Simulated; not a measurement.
# RuW: single-point calculation

The run: single-point calculation of RuW (P-6m2, 2 atoms in the cell). Method and program: DFT PBEsol, scalar-relativistic, plane waves, PAW, no spin polarisation.

The structure derives from a Materials Project entry.

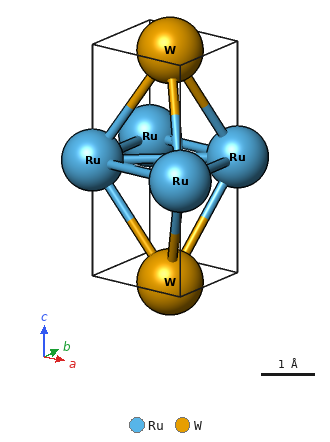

Figure 1. The structure (ball-and-stick view of the cell of the calculation, seen slightly off an axis).

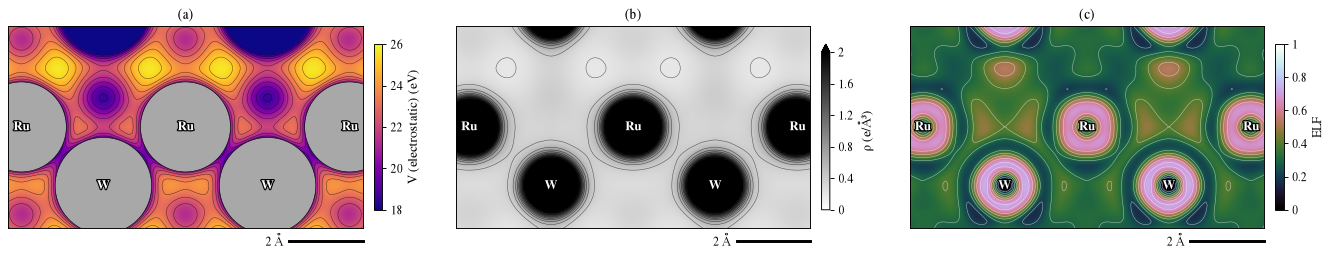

Figure 2. (a) electrostatic potential energy of an electron; (b) valence charge density (pseudo); (c) electron localisation function on the (110) plane of the conventional cell. Grey discs, where drawn, cover atomic cores. Atoms in the plane: Ru and W. Ru–W (2.74 Å): ρ is about 0.39 e/Å³ halfway; the ELF is about 0.35 at the midpoint, which marks metallic bonding. Away from the nuclei the density in this plane falls to 0.19 e/Å³ at its lowest. The ELF has a maximum of about 0.55 in the space between the atoms. The strong features right at Ru and W lie inside the PAW spheres (semicore, d or f shells) and say nothing about bonding. Outside the cores the potential energy rises away from the atoms and is highest about 1.9 Å from the nearest atoms; outside the discs it spans about 7 eV, and its zero is arbitrary. The fields are those of the smooth PAW valence density.

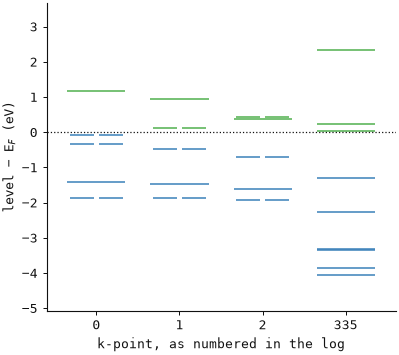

Figure 3. Kohn–Sham levels near the Fermi level (dotted) at the few k-points that the log prints; levels within 0.02 eV of each other stand side by side. The system is metallic on the full mesh.

The input and output of the run follow.

The input:
```yaml
crystal:
  lattice:
    - [2.7668085886, 0.0, 0.0]
    - [-1.3834042943, 2.3961265251, 0.0]
    - [0.0, 0.0, 4.46223994]
  atoms:
    - { symbol: Ru, position: [0.0, 0.0, 0.5] }
    - { symbol: W, position: [0.6666666667, 0.3333333333, 0.0] }
basis:
  ecutwfc: 420
kpoints:
  mp_grid: { grid: [21, 21, 12] }
hamiltonian:
  xc: pbesol
scf:
  occupations: { method: gaussian, width: 0.15 }
output:
  forces: true
  stress: true
  eigenvalues: true
  write_density: true
  write_potential: true
  elf: true
  volumetric_format: npy
```

Launched with:
```bash
dft run input.yaml --threads 1 --pin off --max-ram 1228MiB --backend cpu --events-out ev --progress --plain --runs-dir out
```

Log:
```
Engine: dft, aarch64-unknown-linux-gnu
Pseudopotentials: kind: paw
Pseudopotential: Ru, paw, valence charge 16, recommended cutoff 420 eV (normal), Ru.paw
Pseudopotential: W, paw, valence charge 14, recommended cutoff 420 eV (normal), W.paw
Functional definition: PBEsol
  exchange = pbesol_x
  correlation = pbesol_c
Crystal: 2 atoms, lattice volume = 29.583 Å³
Basis set: ecut = 420 eV, 579 PW (Γ), exchange–correlation on 40×40×60 points (8 copies of the dense FFT grid, shifted against one another)
Bands: 19, of which v1, the nominal top of the filled ones, is band 15 counted from 1 (14 counted from 0)
Symmetry: 12 space group operations
Space group: P-6m2 (ITA 187), of the structure as read, at distance tolerance 3.1e-5 Å
k-points: 336 of 5292 (time reversal used)
Non-local potential: Ru, projectors of the file, l = 0: 3, l = 1: 2, l = 2: 2, l = 3: 1
Non-local potential: W, projectors of the file, l = 0: 3, l = 1: 2, l = 2: 2, l = 3: 1
PAW form: soft (Blöchl's): semilocal exchange-correlation on the pseudo side does not see the compensation charge
PAW frozen core: Ru, regenerated for the run's functional, and the local potential with it (the file was generated under x = pbe(κ = 0.804, μ = 0.2195149727645171), c = pbe(β = 0.06672455060314922))
PAW frozen core: W, regenerated for the run's functional, and the local potential with it (the file was generated under x = pbe(κ = 0.804, μ = 0.2195149727645171), c = pbe(β = 0.06672455060314922))
PAW one-centre angular grid: Ru, 590 points (default); XC on 64 Gauss nodes
PAW one-centre angular grid: W, 590 points (default); XC on 64 Gauss nodes
Initial density: superposition of atomic densities (neutral atoms: chi_scale 0, normalization atom), corrected by the library's trained network
Initial wavefunctions: pseudopotential atomic-orbital guess
Functional: x = pbesol(κ = 0.804, μ = 0.12345679012345678), c = pbesol(β = 0.046)
SCF iter   1: F=—  HF=-16072.893504 eV  |F-HF|=—  |Δ(HF+E_count)|=         —  Δρ=1.47e-2  dr2=9.47e-2  ethr=1.77e-3  ⟨swp⟩=5.0  Hψ=25506  notcnv=0
preconditioner: auto → none  [metal: Δε(μ)=0.008 eV  Ē_g=5.566 eV  σ=0.150 eV  W_gap=0.03  n_scr=8 (ndim 8)  ℏωp=25.5 eV  f_vac=0.000  D(μ)=1.52/eV (n_scr^D=22)  sad-step TF]
SCF iter   2: F=—  HF=-16072.889533 eV  |F-HF|=—  |Δ(HF+E_count)|=   3.97e-3  Δρ=9.92e-3  dr2=6.07e-2  ethr=3.16e-4  ⟨swp⟩=1.0  Hψ=9072  notcnv=0
SCF iter   3: F=—  HF=-16072.883660 eV  |F-HF|=—  |Δ(HF+E_count)|=   5.87e-3  Δρ=1.58e-3  dr2=8.09e-4  ethr=2.02e-4  ⟨swp⟩=1.0  Hψ=6358  notcnv=0
SCF iter   4: F=—  HF=-16072.883590 eV  |F-HF|=—  |Δ(HF+E_count)|=   6.98e-5  Δρ=4.98e-4  dr2=4.95e-5  ethr=2.70e-6  ⟨swp⟩=2.0  Hψ=10994  notcnv=0
SCF iter   5: F=—  HF=-16072.883569 eV  |F-HF|=—  |Δ(HF+E_count)|=   2.12e-5  Δρ=1.09e-4  dr2=1.98e-6  ethr=1.65e-7  ⟨swp⟩=2.0  Hψ=10895  notcnv=0
SCF iter   6: F=-16072.883569 eV  HF=-16072.883569 eV  |F-HF|=1.24e-9  |Δ(HF+E_count)|=   2.44e-7  Δρ=1.93e-5  dr2=3.90e-8  ethr=3.33e-10  ⟨swp⟩=7.3  Hψ=44153  notcnv=0
the search or the solves at the SCF's close seem to have found levels that the self-consistency loop had missed (the run counts 1). By its estimate they hold under 1e-12 electrons; where the run keeps them, the occupations were computed again with them
SCF 1 converged in 6 iterations: F = -16072.883569 eV  dr2 = 3.90e-8
  greatest PAW one-centre occupation: 1.000 electrons in one spin orbital (limit 2), on the W atom at site 1 (counted from 0), in its partial waves of l = 0
SCF converged after 6 iterations
Free energy (F): -16072.883569 eV
Harris-Foulkes:  -16072.883569 eV  (|F-HF|=1.24e-9)
Internal energy: -16072.866653 eV  (E = F + TS)
E sigma→0 (E₀):  -16072.875111 eV
Entropy (-TS):   -0.016915 eV (-8.458 meV/atom)
Fermi energy:    22.285169 eV
--- Per-component energies (eV) ---
  E_band       = -143.136258
  E_kinetic    = 964.333554
  E_local      = -1925.718271  (includes V_loc(G=0)·N_el)
  E_nonlocal   = 348.371498
  E_hartree    = 648.301457
  E_xc         = -454.577502
  E_vxc        = -477.190822  (∫ρ·V_xc dr)
  E_paw        = -11835.541386  (= ΣΔE_a)
  E_vpaw       = -349.533080  (= ΣTr[D̂ρ^β])
  E_aug_tail   = -0.000265  (compensation charges beyond the density's cutoff)
  E_ewald      = -3818.510825
  E_core_change = 0.475088  (= ΣΔE_core)
  E_smearing   = -0.016915  (= −TS)
  E_closure    = -0.000000  (closes the sum)
  Σ components = -16072.883569   (vs F -16072.883569, Δ=0.00e0)
--- Forces (eV/Å), atoms counted from 1 ---
  atom   1  Ru    -0.00000000     0.00000000     0.00000000
  atom   2  W      0.00000000    -0.00000000     0.00000000
  max |Σ_I F_I| component: 2.31e-17 eV/Å
--- Stress (GPa, compression-positive) ---
       -4.616180       0.000000       0.000000
        0.000000      -4.616180       0.000000
        0.000000       0.000000      -7.347384
  P = ⅓ Tr σ = -5.5266 GPa (-55.266 kbar)
--- Band table (eV; the first three rows and the last of 336) ---
  k-point 0: bands = ["-51.2442", "-50.1146", "-20.1653", "-19.8362", "-19.8362", "-15.5238", "-14.8731", "-14.8731", "13.7390", "16.6537", "20.4259", "20.4259", "20.8684", "21.9600", "21.9600", "22.2074", "22.2074", "23.4429", "26.0133"]
  k-point 1: bands = ["-51.2438", "-50.1150", "-20.1613", "-19.8361", "-19.8361", "-15.5303", "-14.8733", "-14.8733", "13.8125", "16.6708", "20.4048", "20.4048", "20.8187", "21.8055", "21.8055", "22.4004", "22.4004", "23.2249", "26.0220"]
  k-point 2: bands = ["-51.2429", "-50.1161", "-20.1503", "-19.8359", "-19.8359", "-15.5480", "-14.8736", "-14.8736", "14.0262", "16.7149", "20.3543", "20.3543", "20.6762", "21.5912", "21.5912", "22.6679", "22.7205", "22.7205", "26.0365"]
  k-point 335: bands = ["-51.1197", "-50.0284", "-20.2792", "-20.2554", "-20.0253", "-15.7001", "-15.6726", "-15.3854", "18.2384", "18.4242", "18.9323", "18.9622", "20.0107", "20.9835", "22.3097", "22.5333", "24.6085", "26.1785", "30.3899"]
```

Summary:

| quantity | value |
| --- | --- |
| outcome | converged |
| space group (tolerance 0.01 Å) | P-6m2 (187) |
| electrons treated | 30 |
| free energy | −16072.8836 eV |
| Fermi energy | 22.285 eV |
| gap on the k-point mesh | none (metallic) |
| pressure | −5.53 GPa |
| largest force (length of the vector) | under 0.001 eV/Å |
| hardware | 1 thread of an Arm (aarch64) CPU, shared host |
| wall time | 26 s |
| peak memory | 0.45 GiB |

Notes:

Spin–orbit coupling is left out, which matters for W. The cell is under a tension of 5.5 GPa at this level, so it is not at its equilibrium volume.
